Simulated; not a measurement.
**ScHCl: a trial structure relaxed**

Aim: relax ScHCl from this start, KLiSe type (P4/nmm, No. 129), and see where it ends.

Computed with an electronic-structure code (DFT PBE, scalar-relativistic, plane waves, PAW, unless a step's input says otherwise).

## Step 1: The structure to begin with

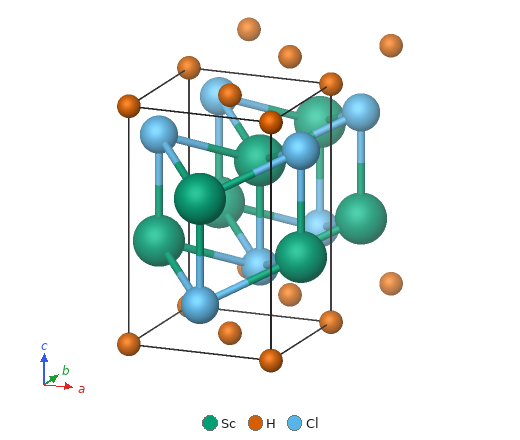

The starting structure, seen slightly off an axis (scandium teal, hydrogen orange, chlorine blue). 1×2×1 cells are drawn. Atoms on the faces are drawn again on the opposite ones.

Coordinates:

```
CELL_PARAMETERS angstrom
3.92040 0.00000 0.00000
0.00000 3.92040 0.00000
0.00000 0.00000 6.28462
ATOMIC_POSITIONS crystal
Sc 0.50000 0.00000 0.64530
Sc 0.00000 0.50000 0.35470
H 0.00000 0.00000 0.00000
H 0.50000 0.50000 0.00000
Cl 0.50000 0.00000 0.19960
Cl 0.00000 0.50000 0.80040
```

This is candidate A: KLiSe type (P4/nmm, No. 129).

## Step 2: A first look at the start (candidate A)

input.yaml reads:

```yaml
crystal:
  lattice:
    - [3.9203992044, 0.0, 0.0]
    - [0.0, 3.9203992044, 0.0]
    - [0.0, 0.0, 6.284616037]
  atoms:
    - { symbol: Sc, position: [0.5, 0.0, 0.6453] }
    - { symbol: Sc, position: [0.0, 0.5, 0.3547] }
    - { symbol: H, position: [0.0, 0.0, 0.0] }
    - { symbol: H, position: [0.5, 0.5, 0.0] }
    - { symbol: Cl, position: [0.5, 0.0, 0.1996] }
    - { symbol: Cl, position: [0.0, 0.5, 0.8004] }
basis:
  ecutwfc: 420
kpoints:
  mp_grid: { grid: [6, 6, 4] }
hamiltonian:
  xc: pbe
scf:
  occupations: { method: gaussian, width: 0.1 }
  lower_state_search: "off"
output:
  forces: true
  stress: true
  eigenvalues: true
```

Started as:

```
dft run input.yaml --threads 1 --pin off --max-ram 2560MiB --backend cpu --events-out ev --progress --plain --runs-dir out
```

Standard output, shortened:

```text
[...]
SCF converged after 7 iterations
Free energy (F): -6462.124362 eV
[...]
E sigma→0 (E₀):  -6462.109874 eV
Entropy (-TS):   -0.028976 eV (-4.829 meV/atom)
Fermi energy:    8.226204 eV
[...]
--- Forces (eV/Å), atoms counted from 1 ---
  atom   1  Sc     0.00000000     0.00000000     0.86186035
  atom   2  Sc     0.00000000     0.00000000    -0.86186035
  atom   3  H      0.00000000     0.00000000     0.00000000
  atom   4  H      0.00000000     0.00000000    -0.00000000
  atom   5  Cl     0.00000000     0.00000000     1.85390323
  atom   6  Cl     0.00000000     0.00000000    -1.85390323
[...]
--- Stress (GPa, compression-positive) ---
       -3.605415       0.000000       0.000000
        0.000000      -3.605415       0.000000
        0.000000       0.000000      -7.055857
  P = ⅓ Tr σ = -4.7556 GPa (-47.556 kbar)
--- Band table (eV; the first three rows and the last of 30) ---
  k-point 0: bands = ["-42.3175", "-42.2863", "-20.9758", "-20.9371", "-20.9371", "-20.9020", "-20.8410", "-20.8410", "-9.2220", "-8.7641", "1.0960", "2.9834", "2.9834", "3.0916", "3.4258", "3.4258", "5.5999", "6.1305", "8.4352", "8.8017", "8.8017", "8.9206", "8.9226", "9.1892", "9.1920"]
[...]
```

Run time: 4.9 s. Hardware: 1 thread of Arm Neoverse V2, shared host; peak memory 0.36 GiB.

From the probe: pressure -4.8 GPa, largest force 1.85 eV/Å, gap on this mesh none (metal). With stress or forces this large, a rough relaxation on a coarse mesh goes ahead of the careful one.

(Part 1 of 4 ends here.)
